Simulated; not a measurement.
**Run report: CuPb₁₂, geometry relaxation (part 1 of 2)**

- system: CuPb₁₂ (slab, 13 atoms in the cell)
- method: DFT PBE+D3(BJ), scalar-relativistic, plane waves, PAW, no spin polarisation

The structure derives from an entry of the Crystallography Open Database. The input holds or restrains some coordinates. Forces given for the steps count only the free coordinates. It belongs to a series of runs on one base structure; here: Cu put near a hollow Pb-Pb-Pb site. Figures and captions count atoms from 1; the log counts them from 0 in places.

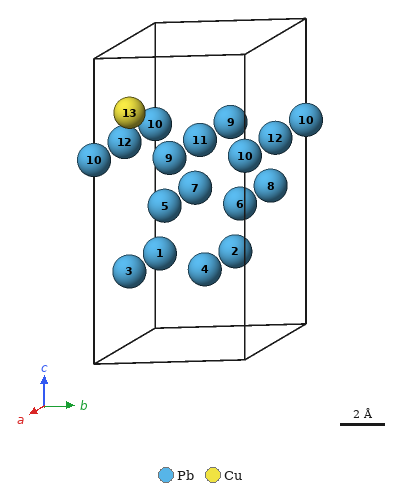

Fig. 1: The input geometry (spheres-only view of the cell of the calculation, with the vacuum cut short, seen slightly off an axis; atoms are numbered from 1 in the order of the input). An atom can appear more than once, as a periodic image.

The input
```yaml
crystal:
  lattice:
    - [7.0141808641, 0.0, 0.0]
    - [-3.5070904321, 6.0744588151, 0.0]
    - [0.0, 0.0, 24.7270546935]
  atoms:
    - { symbol: Pb, position: [0.3333333333, 0.1666666667, 0.3437530311] }
    - { symbol: Pb, position: [0.3333333333, 0.6666666667, 0.3437530311] }
    - { symbol: Pb, position: [0.8333333333, 0.1666666667, 0.3437530311] }
    - { symbol: Pb, position: [0.8333333333, 0.6666666667, 0.3437530311] }
    - { symbol: Pb, position: [0.6666666667, 0.3333333333, 0.4579936135] }
    - { symbol: Pb, position: [0.6666666667, 0.8333333333, 0.4579936135] }
    - { symbol: Pb, position: [0.1666666667, 0.3333333333, 0.4579936135] }
    - { symbol: Pb, position: [0.1666666667, 0.8333333333, 0.4579936135] }
    - { symbol: Pb, position: [0.0, 0.5, 0.5722807889] }
    - { symbol: Pb, position: [0.0, 0.0, 0.5722807889] }
    - { symbol: Pb, position: [0.5, 0.5, 0.5722807889] }
    - { symbol: Pb, position: [0.5, 0.0, 0.5722807889] }
    - { symbol: Cu, position: [0.8447683478, 0.1724284968, 0.6515461937] }
basis:
  ecutwfc: 420
kpoints:
  mp_grid: { grid: [6, 6, 1] }
hamiltonian:
  xc: pbe
  dispersion: d3bj
scf:
  occupations: { method: gaussian, width: 0.1 }
output:
  forces: true
  eigenvalues: true
  write_density: true
  write_potential: true
  elf: true
  volumetric_format: npy
relax:
  adjacent_minimum: "off"
  f_tol: 0.02
  max_steps: 70
  constraints: [{ sites: [0, 1, 2, 3] }]
efield:
  axis: 3
  dipole_correction: true
  ramp_width: 0.04
```

Run on 4 threads of AMD EPYC (Zen 5), 64 GiB of memory available, shared host.

Launched with:
```bash
dft run input.yaml --threads 4 --pin off --max-ram 10240MiB --backend cpu --events-out ev --progress --plain --runs-dir out
```

Log
```
Engine: dft, x86_64-unknown-linux-gnu
Pseudopotentials: kind: paw
Pseudopotential: Pb, paw, valence charge 14, recommended cutoff 420 eV (normal), Pb.paw
Pseudopotential: Cu, paw, valence charge 19, recommended cutoff 420 eV (normal), Cu.paw
Functional definition: PBE
  parameter kappa = 0.804
  parameter beta = 0.06672455060314922
  exchange = pbe_x(kappa = kappa, mu = beta*pi^2/3)
  correlation = pbe_c(beta = beta)
Crystal: 13 atoms, lattice volume = 1053.554 Å³
Basis set: ecut = 420 eV, 20561 PW (Γ), exchange–correlation on 96×96×360 points (8 copies of the dense FFT grid, shifted against one another)
Bands: 113, of which v1, the nominal top of the filled ones, is band 94 counted from 1 (93 counted from 0)
Symmetry: 1 space group operations
Space group: P1 (ITA 1), of the structure as read, at distance tolerance 1.0e-4 Å
k-points: 20 of 36 (time reversal used)
Non-local potential: Pb, projectors of the file, l = 0: 2, l = 1: 2, l = 2: 2, l = 3: 2
Non-local potential: Cu, projectors of the file, l = 0: 3, l = 1: 2, l = 2: 3, l = 3: 1
PAW form: soft (Blöchl's): semilocal exchange-correlation on the pseudo side does not see the compensation charge
PAW one-centre angular grid: Pb, 590 points (default); XC on 64 Gauss nodes
PAW one-centre angular grid: Cu, 590 points (default); XC on 64 Gauss nodes
Initial density: superposition of atomic densities (neutral atoms: chi_scale 0, normalization atom), corrected by the library's trained network
Initial wavefunctions: pseudopotential atomic-orbital guess
Functional: x = pbe(κ = 0.804, μ = 0.2195149727645171), c = pbe(β = 0.06672455060314922)
SCF iter   1: F=—  HF=-149502.873357 eV  |F-HF|=—  |Δ(HF+E_count)|=         —  Δρ=1.22e-3  dr2=1.54e-1  ethr=1.77e-3  p=0.008 e·Å  D=1.42e-3 V/Å  ΔV_dip=-0.04 eV  dr2_dipole=6.49e-2  V_vac-E_F(+/−)=3.76/3.80 eV  ⟨swp⟩=9.5  Hψ=9744  notcnv=0  defer=6
efield: sawtooth ramp at fractional position 0.9776 (placed from the atoms, in the widest stretch of the axis that holds none; the zero of the levels goes with the place), width 0.0400; the density the first Hamiltonian is built on has a dipole p = 0.008 e·Å; the dipole correction subtracts the counter field D = 1.42e-3 V/Å, which shifts the + side's vacuum level by -0.04 eV against the − side's; the planar-averaged density in the ramp window peaks in size at 1.4e-5 e/Å³
preconditioner: auto → LDOS  [metal: Δε(μ)=0.052 eV  Ē_g=15.039 eV  σ=0.100 eV  W_gap=0.28  n_scr=136 (ndim 8)  ℏωp=15.3 eV  f_vac=0.583  D(μ)=13.64/eV (n_scr^D=66)  β→1.0]
SCF iter   2: F=—  HF=-149502.867930 eV  |F-HF|=—  |Δ(HF+E_count)|=   5.43e-3  Δρ=8.98e-4  dr2=3.63e-2  ethr=8.25e-5  p=-0.023 e·Å  D=-3.89e-3 V/Å  ΔV_dip=0.10 eV  dr2_dipole=8.59e-3  V_vac-E_F(+/−)=3.93/3.83 eV  ⟨swp⟩=2.0  Hψ=2973  notcnv=0  defer=90
SCF iter   3: F=—  HF=-149502.868224 eV  |F-HF|=—  |Δ(HF+E_count)|=   2.94e-4  Δρ=1.22e-3  dr2=2.18e-2  ethr=1.94e-5  p=-0.011 e·Å  D=-1.89e-3 V/Å  ΔV_dip=0.05 eV  dr2_dipole=6.07e-3  V_vac-E_F(+/−)=3.90/3.85 eV  ⟨swp⟩=2.0  Hψ=3945  notcnv=0  defer=90
SCF iter   4: F=—  HF=-149502.866050 eV  |F-HF|=—  |Δ(HF+E_count)|=   2.17e-3  Δρ=9.37e-4  dr2=7.32e-3  ethr=1.17e-5  p=-0.021 e·Å  D=-3.63e-3 V/Å  ΔV_dip=0.09 eV  dr2_dipole=9.37e-4  V_vac-E_F(+/−)=3.95/3.86 eV  ⟨swp⟩=2.0  Hψ=3924  notcnv=0  defer=90
SCF iter   5: F=—  HF=-149502.865134 eV  |F-HF|=—  |Δ(HF+E_count)|=   9.16e-4  Δρ=1.09e-4  dr2=4.51e-4  ethr=3.91e-6  p=-0.021 e·Å  D=-3.62e-3 V/Å  ΔV_dip=0.09 eV  dr2_dipole=9.64e-5  V_vac-E_F(+/−)=3.95/3.86 eV  ⟨swp⟩=2.0  Hψ=4403  notcnv=0  defer=86
SCF iter   6: F=—  HF=-149502.865147 eV  |F-HF|=—  |Δ(HF+E_count)|=   1.25e-5  Δρ=3.47e-5  dr2=1.11e-4  ethr=2.41e-7  p=-0.021 e·Å  D=-3.58e-3 V/Å  ΔV_dip=0.09 eV  dr2_dipole=3.69e-5  V_vac-E_F(+/−)=3.95/3.86 eV  ⟨swp⟩=2.0  Hψ=2377  notcnv=0  defer=86
SCF iter   7: F=—  HF=-149502.865149 eV  |F-HF|=—  |Δ(HF+E_count)|=   2.15e-6  Δρ=1.75e-5  dr2=1.06e-5  ethr=5.91e-8  p=-0.021 e·Å  D=-3.60e-3 V/Å  ΔV_dip=0.09 eV  dr2_dipole=2.82e-6  V_vac-E_F(+/−)=3.95/3.86 eV  ⟨swp⟩=2.0  Hψ=2128  notcnv=0  defer=86
SCF iter   8: F=-149502.865153 eV  HF=-149502.865153 eV  |F-HF|=1.20e-8  |Δ(HF+E_count)|=   3.86e-6  Δρ=5.06e-6  dr2=6.58e-7  ethr=5.35e-9  p=-0.021 e·Å  D=-3.62e-3 V/Å  ΔV_dip=0.09 eV  dr2_dipole=1.80e-8  V_vac-E_F(+/−)=3.95/3.86 eV  ⟨swp⟩=23.0  Hψ=23927  notcnv=0
SCF 1 converged in 8 iterations: F = -149502.865153 eV  dr2 = 6.58e-7
  greatest PAW one-centre occupation: 1.000 electrons in one spin orbital (limit 2), on the Cu atom at site 12 (counted from 0), in its partial waves of l = 0
relax step   1: F+E_penalty+E_count = -149502.86515265 eV  Δ(F+E_penalty+E_count) = +0.000e0 eV  max|allowed force component| = 5.837e-1 eV/Å  Δτ_max = 0.0000 Å  (8 SCF iters, dr2 threshold 1.00e-5 eV, accepted)
Initial density: handed on by an earlier stage of this run
Initial wavefunctions: those handed on with the density
iter 1 solved again at ethr=1.09e-4 eV; its pass at ethr=3.10e-3 eV (dr2=2.03e-1 eV) is discarded
SCF iter   1: F=—  HF=-149502.975991 eV  |F-HF|=—  |Δ(HF+E_count)|=         —  Δρ=4.63e-3  dr2=2.00e-1  ethr=1.09e-4  p=-0.021 e·Å  D=-3.62e-3 V/Å  ΔV_dip=0.09 eV  dr2_dipole=9.67e-3  V_vac-E_F(+/−)=3.96/3.87 eV  ⟨swp⟩=1.0  Hψ=7255  notcnv=0  defer=210
efield: sawtooth ramp at fractional position 0.9776 (handed on by an earlier solve), width 0.0400; the density the first Hamiltonian is built on has a dipole p = -0.021 e·Å; the dipole correction subtracts the counter field D = -3.62e-3 V/Å, which shifts the + side's vacuum level by +0.09 eV against the − side's; the planar-averaged density in the ramp window peaks in size at 1.2e-6 e/Å³
preconditioner: auto → LDOS  [metal: Δε(μ)=0.040 eV  Ē_g=15.063 eV  σ=0.100 eV  W_gap=0.21  n_scr=136 (ndim 8)  ℏωp=15.3 eV  f_vac=0.585  D(μ)=13.92/eV (n_scr^D=66)  β→1.0]
SCF iter   2: F=—  HF=-149502.965524 eV  |F-HF|=—  |Δ(HF+E_count)|=   1.05e-2  Δρ=4.52e-3  dr2=1.33e-1  ethr=1.07e-4  p=-0.041 e·Å  D=-7.08e-3 V/Å  ΔV_dip=0.18 eV  dr2_dipole=1.04e-2  V_vac-E_F(+/−)=4.06/3.89 eV  ⟨swp⟩=2.0  Hψ=4074  notcnv=0  defer=210
SCF iter   3: F=—  HF=-149502.942240 eV  |F-HF|=—  |Δ(HF+E_count)|=   2.33e-2  Δρ=9.40e-4  dr2=1.60e-2  ethr=7.10e-5  p=-0.026 e·Å  D=-4.42e-3 V/Å  ΔV_dip=0.11 eV  dr2_dipole=3.56e-3  V_vac-E_F(+/−)=4.00/3.89 eV  ⟨swp⟩=2.0  Hψ=4608  notcnv=0  defer=210
SCF iter   4: F=—  HF=-149502.942089 eV  |F-HF|=—  |Δ(HF+E_count)|=   1.51e-4  Δρ=1.72e-4  dr2=8.77e-4  ethr=8.57e-6  p=-0.022 e·Å  D=-3.76e-3 V/Å  ΔV_dip=0.09 eV  dr2_dipole=2.27e-4  V_vac-E_F(+/−)=3.99/3.89 eV  ⟨swp⟩=2.0  Hψ=2346  notcnv=0  defer=210
SCF iter   5: F=—  HF=-149502.942671 eV  |F-HF|=—  |Δ(HF+E_count)|=   5.82e-4  Δρ=5.86e-5  dr2=1.88e-4  ethr=4.69e-7  p=-0.022 e·Å  D=-3.83e-3 V/Å  ΔV_dip=0.09 eV  dr2_dipole=7.20e-5  V_vac-E_F(+/−)=3.99/3.90 eV  ⟨swp⟩=2.0  Hψ=2396  notcnv=0  defer=210
SCF iter   6: F=—  HF=-149502.942769 eV  |F-HF|=—  |Δ(HF+E_count)|=   9.81e-5  Δρ=1.71e-5  dr2=2.39e-5  ethr=1.01e-7  p=-0.022 e·Å  D=-3.79e-3 V/Å  ΔV_dip=0.09 eV  dr2_dipole=7.84e-6  V_vac-E_F(+/−)=3.99/3.90 eV  ⟨swp⟩=2.0  Hψ=2516  notcnv=0  defer=210
SCF iter   7: F=-149502.942768 eV  HF=-149502.942770 eV  |F-HF|=2.43e-6  |Δ(HF+E_count)|=   9.88e-7  Δρ=8.21e-6  dr2=3.38e-6  ethr=1.14e-8  p=-0.022 e·Å  D=-3.78e-3 V/Å  ΔV_dip=0.09 eV  dr2_dipole=1.20e-6  V_vac-E_F(+/−)=3.99/3.90 eV  ⟨swp⟩=21.9  Hψ=24663  notcnv=0
SCF 2 converged in 7 iterations: F = -149502.942768 eV  dr2 = 3.38e-6
relax step   2: F+E_penalty+E_count = -149502.94276761 eV  Δ(F+E_penalty+E_count) = -7.761e-2 eV  max|allowed force component| = 3.287e-1 eV/Å  Δτ_max = 0.1705 Å  (7 SCF iters, dr2 threshold 2.13e-5 eV, accepted)
SCF iter   1: F=—  HF=-149503.011071 eV  |F-HF|=—  |Δ(HF+E_count)|=         —  Δρ=5.34e-3  dr2=2.41e-1  ethr=9.81e-4  p=-0.022 e·Å  D=-3.78e-3 V/Å  ΔV_dip=0.09 eV  dr2_dipole=5.79e-3  V_vac-E_F(+/−)=4.00/3.91 eV  ⟨swp⟩=4.2  Hψ=4748  notcnv=0  defer=194
efield: sawtooth ramp at fractional position 0.9776 (handed on by an earlier solve), width 0.0400; the density the first Hamiltonian is built on has a dipole p = -0.022 e·Å; the dipole correction subtracts the counter field D = -3.78e-3 V/Å, which shifts the + side's vacuum level by +0.09 eV against the − side's; the planar-averaged density in the ramp window peaks in size at 1.5e-6 e/Å³
preconditioner: auto → LDOS  [metal: Δε(μ)=0.051 eV  Ē_g=15.091 eV  σ=0.100 eV  W_gap=0.28  n_scr=136 (ndim 8)  ℏωp=15.3 eV  f_vac=0.588  D(μ)=13.49/eV (n_scr^D=64)  β→1.0]
SCF iter   2: F=—  HF=-149503.004511 eV  |F-HF|=—  |Δ(HF+E_count)|=   6.56e-3  Δρ=5.51e-3  dr2=1.80e-1  ethr=1.29e-4  p=-0.043 e·Å  D=-7.42e-3 V/Å  ΔV_dip=0.18 eV  dr2_dipole=4.29e-3  V_vac-E_F(+/−)=4.10/3.92 eV  ⟨swp⟩=2.0  Hψ=4643  notcnv=0  defer=212
SCF iter   3: F=—  HF=-149502.967772 eV  |F-HF|=—  |Δ(HF+E_count)|=   3.67e-2  Δρ=6.92e-4  dr2=9.86e-3  ethr=9.62e-5  p=-0.029 e·Å  D=-4.90e-3 V/Å  ΔV_dip=0.12 eV  dr2_dipole=1.05e-3  V_vac-E_F(+/−)=4.04/3.92 eV  ⟨swp⟩=2.0  Hψ=4066  notcnv=0  defer=212
SCF iter   4: F=—  HF=-149502.968174 eV  |F-HF|=—  |Δ(HF+E_count)|=   4.02e-4  Δρ=1.81e-4  dr2=4.71e-4  ethr=5.27e-6  p=-0.025 e·Å  D=-4.26e-3 V/Å  ΔV_dip=0.11 eV  dr2_dipole=8.35e-7  V_vac-E_F(+/−)=4.03/3.92 eV  ⟨swp⟩=2.0  Hψ=2863  notcnv=0  defer=204
SCF iter   5: F=—  HF=-149502.969006 eV  |F-HF|=—  |Δ(HF+E_count)|=   8.32e-4  Δρ=6.02e-5  dr2=8.94e-5  ethr=2.52e-7  p=-0.025 e·Å  D=-4.32e-3 V/Å  ΔV_dip=0.11 eV  dr2_dipole=5.23e-6  V_vac-E_F(+/−)=4.03/3.92 eV  ⟨swp⟩=2.0  Hψ=3910  notcnv=0  defer=204
SCF iter   6: F=—  HF=-149502.969111 eV  |F-HF|=—  |Δ(HF+E_count)|=   1.05e-4  Δρ=1.88e-5  dr2=2.25e-5  ethr=4.78e-8  p=-0.025 e·Å  D=-4.32e-3 V/Å  ΔV_dip=0.11 eV  dr2_dipole=4.44e-6  V_vac-E_F(+/−)=4.03/3.92 eV  ⟨swp⟩=2.0  Hψ=2402  notcnv=0  defer=204
SCF iter   7: F=-149502.969110 eV  HF=-149502.969114 eV  |F-HF|=4.12e-6  |Δ(HF+E_count)|=   3.54e-6  Δρ=1.54e-5  dr2=4.75e-6  ethr=3.61e-9  p=-0.025 e·Å  D=-4.34e-3 V/Å  ΔV_dip=0.11 eV  dr2_dipole=4.83e-7  V_vac-E_F(+/−)=4.03/3.92 eV  ⟨swp⟩=22.1  Hψ=25840  notcnv=0
SCF 3 converged in 7 iterations: F = -149502.969110 eV  dr2 = 4.75e-6
relax step   3: F+E_penalty+E_count = -149502.96911031 eV  Δ(F+E_penalty+E_count) = -2.634e-2 eV  max|allowed force component| = 4.136e-2 eV/Å  Δτ_max = 0.1817 Å  (7 SCF iters, dr2 threshold 6.75e-6 eV, accepted)
SCF iter   1: F=—  HF=-149502.970409 eV  |F-HF|=—  |Δ(HF+E_count)|=         —  Δρ=3.74e-4  dr2=1.71e-3  ethr=4.29e-5  p=-0.025 e·Å  D=-4.34e-3 V/Å  ΔV_dip=0.11 eV  dr2_dipole=8.49e-9  V_vac-E_F(+/−)=4.03/3.92 eV  ⟨swp⟩=2.4  Hψ=3536  notcnv=0  defer=214
efield: sawtooth ramp at fractional position 0.9776 (handed on by an earlier solve), width 0.0400; the density the first Hamiltonian is built on has a dipole p = -0.025 e·Å; the dipole correction subtracts the counter field D = -4.34e-3 V/Å, which shifts the + side's vacuum level by +0.11 eV against the − side's; the planar-averaged density in the ramp window peaks in size at 1.5e-6 e/Å³
preconditioner: auto → LDOS  [metal: Δε(μ)=0.051 eV  Ē_g=15.104 eV  σ=0.100 eV  W_gap=0.28  n_scr=136 (ndim 8)  ℏωp=15.3 eV  f_vac=0.587  D(μ)=13.11/eV (n_scr^D=64)  β→1.0]
SCF iter   2: F=—  HF=-149502.970222 eV  |F-HF|=—  |Δ(HF+E_count)|=   1.86e-4  Δρ=3.64e-4  dr2=9.32e-4  ethr=9.16e-7  p=-0.024 e·Å  D=-4.10e-3 V/Å  ΔV_dip=0.10 eV  dr2_dipole=7.51e-8  V_vac-E_F(+/−)=4.03/3.92 eV  ⟨swp⟩=2.0  Hψ=4480  notcnv=0  defer=214
SCF iter   3: F=—  HF=-149502.970258 eV  |F-HF|=—  |Δ(HF+E_count)|=   3.53e-5  Δρ=3.23e-4  dr2=7.39e-4  ethr=4.98e-7  p=-0.025 e·Å  D=-4.35e-3 V/Å  ΔV_dip=0.11 eV  dr2_dipole=1.33e-7  V_vac-E_F(+/−)=4.03/3.92 eV  ⟨swp⟩=2.1  Hψ=3929  notcnv=0  defer=214
SCF iter   4: F=—  HF=-149502.970128 eV  |F-HF|=—  |Δ(HF+E_count)|=   1.30e-4  Δρ=1.12e-4  dr2=1.01e-4  ethr=3.95e-7  p=-0.025 e·Å  D=-4.34e-3 V/Å  ΔV_dip=0.11 eV  dr2_dipole=1.29e-6  V_vac-E_F(+/−)=4.03/3.92 eV  ⟨swp⟩=2.0  Hψ=3796  notcnv=0  defer=214
SCF iter   5: F=—  HF=-149502.970100 eV  |F-HF|=—  |Δ(HF+E_count)|=   2.73e-5  Δρ=2.14e-5  dr2=7.46e-6  ethr=5.38e-8  p=-0.025 e·Å  D=-4.29e-3 V/Å  ΔV_dip=0.11 eV  dr2_dipole=8.83e-7  V_vac-E_F(+/−)=4.03/3.93 eV  ⟨swp⟩=2.0  Hψ=3872  notcnv=0  defer=214
SCF iter   6: F=—  HF=-149502.970314 eV  |F-HF|=—  |Δ(HF+E_count)|=   2.13e-4  Δρ=3.55e-6  dr2=5.62e-7  ethr=3.99e-9  p=-0.025 e·Å  D=-4.28e-3 V/Å  ΔV_dip=0.11 eV  dr2_dipole=8.96e-8  V_vac-E_F(+/−)=4.03/3.93 eV  ⟨swp⟩=2.0  Hψ=3910  notcnv=0  defer=214
SCF iter   7: F=-149502.970314 eV  HF=-149502.970314 eV  |F-HF|=1.57e-8  |Δ(HF+E_count)|=   2.57e-8  Δρ=1.04e-6  dr2=6.87e-8  ethr=5.35e-11  p=-0.025 e·Å  D=-4.28e-3 V/Å  ΔV_dip=0.11 eV  dr2_dipole=2.22e-8  V_vac-E_F(+/−)=4.03/3.93 eV  ⟨swp⟩=17.3  Hψ=20437  notcnv=0
SCF 4 converged in 7 iterations: F = -149502.970314 eV  dr2 = 6.87e-8
relax step   4: F+E_penalty+E_count = -149502.97031377 eV  Δ(F+E_penalty+E_count) = -1.203e-3 eV  max|allowed force component| = 1.889e-2 eV/Å  Δτ_max = 0.0172 Å  (7 SCF iters, accepted)
```

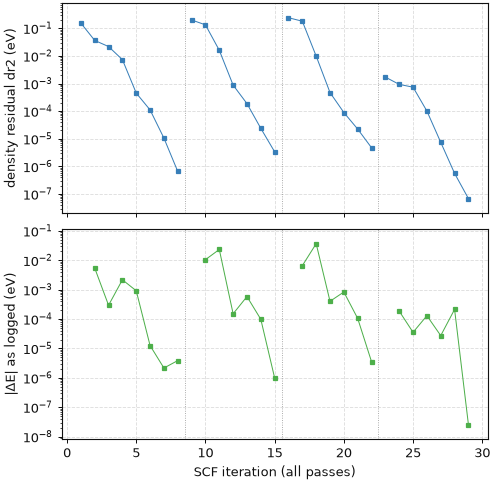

Fig. 2: Convergence of the self-consistent field: density residual dr2 and size of the energy change against the SCF iteration. The dotted lines part the SCF passes of the relaxation: geometry steps, rejected trials and re-solves on a re-selected basis. The passes take 8, 7, 7 and 7 iterations.

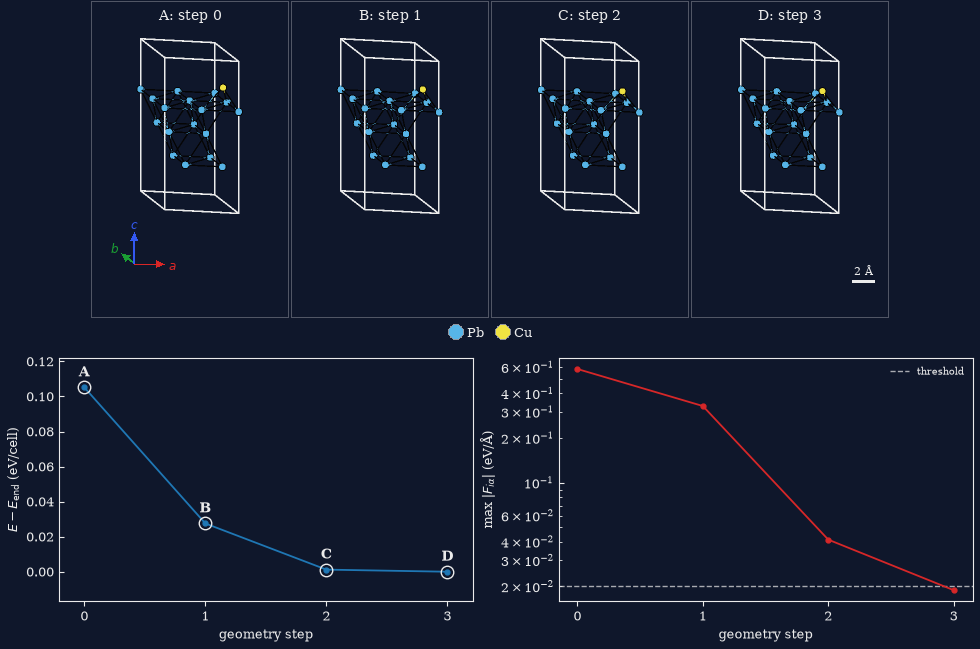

Fig. 3: Frames of the restrained relaxation (ball-and-stick view of the cell of the calculation, with the vacuum cut short, seen slightly off an axis) above the curves, on which the letters mark them (the first geometry is step 0 here and step 1 in the log).

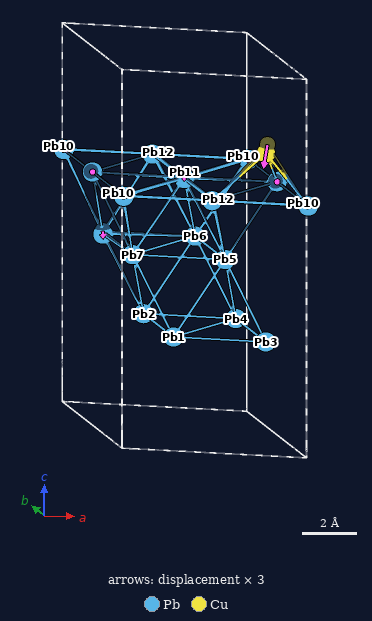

Fig. 4: Start (faint) and end (solid) with the displacements as pink arrows, magnified 3 times (ball-and-stick view of the cell of the calculation, with the vacuum cut short, seen slightly off an axis). Over 3 geometry steps the energy falls by 0.105 eV per cell of the calculation. The largest force component goes from 0.58 to 0.019 eV/Å. Cu13 moves most: 0.34 Å. By element the largest moves are Cu 0.34 Å, Pb 0.12 Å. The lattice vectors keep their values. Among the contacts that change: Pb12–Cu13 2.868 → 2.685 Å, Pb10–Pb12 3.507 → 3.655 Å, Pb10–Cu13 2.794 → 2.683 Å, Pb1–Pb8 3.476 → 3.379 Å. Among the angles that change: Pb9–Cu13–Pb12 76.5° → 85.8°, Pb9–Cu13–Pb10 77.8° → 85.9°. (Atoms are counted from 1 in the order of the input.)

Timing: the PBE+D3(BJ) relaxation behind this (13 atoms in its input) took 1.9 min (wall time) on 4 threads of AMD EPYC 9R45 (Zen 5). The machine was shared, and the program was a development build.
